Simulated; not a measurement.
# Relaxation around Ba on the Zr site in BaZrO₃

Ba on the Zr site in BaZrO₃, a crystal with space group Pm3̄m: neutral, in a supercell of 40 atoms. The atoms were relaxed with PBE.

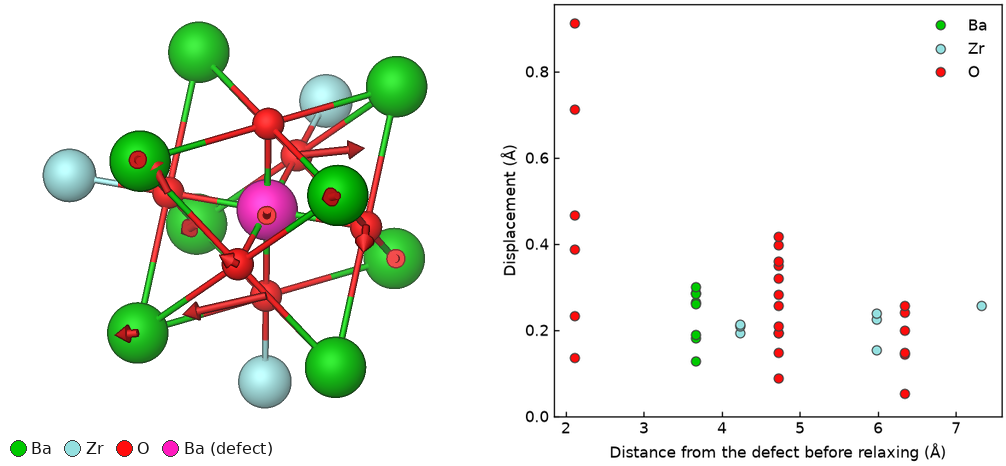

Left: the surroundings of the defect before relaxing, with arrows 2 times as long as the displacements. Right: how far each other atom moves.

The nearest neighbours of the Ba atom are six O. Their distance from it grows from 2.11 to 2.39 Å on average. They don't all do so alike: afterwards they lie between 2.27 and 2.52 Å away. Most of their motion is sideways. Ba itself leaves the site's centre by 0.45 Å. The largest displacement of another atom is 0.91 Å; beyond 4.2 Å, half the shortest distance between a defect and its periodic image, no atom moves by more than 0.42 Å.

The run (relaxation of atoms, PBE, Ba9Zr7O24, 40 atoms, k-mesh 1×1×1, cutoff 420 eV) took 1.9 min on 2 threads of Arm Neoverse V2, shared host.
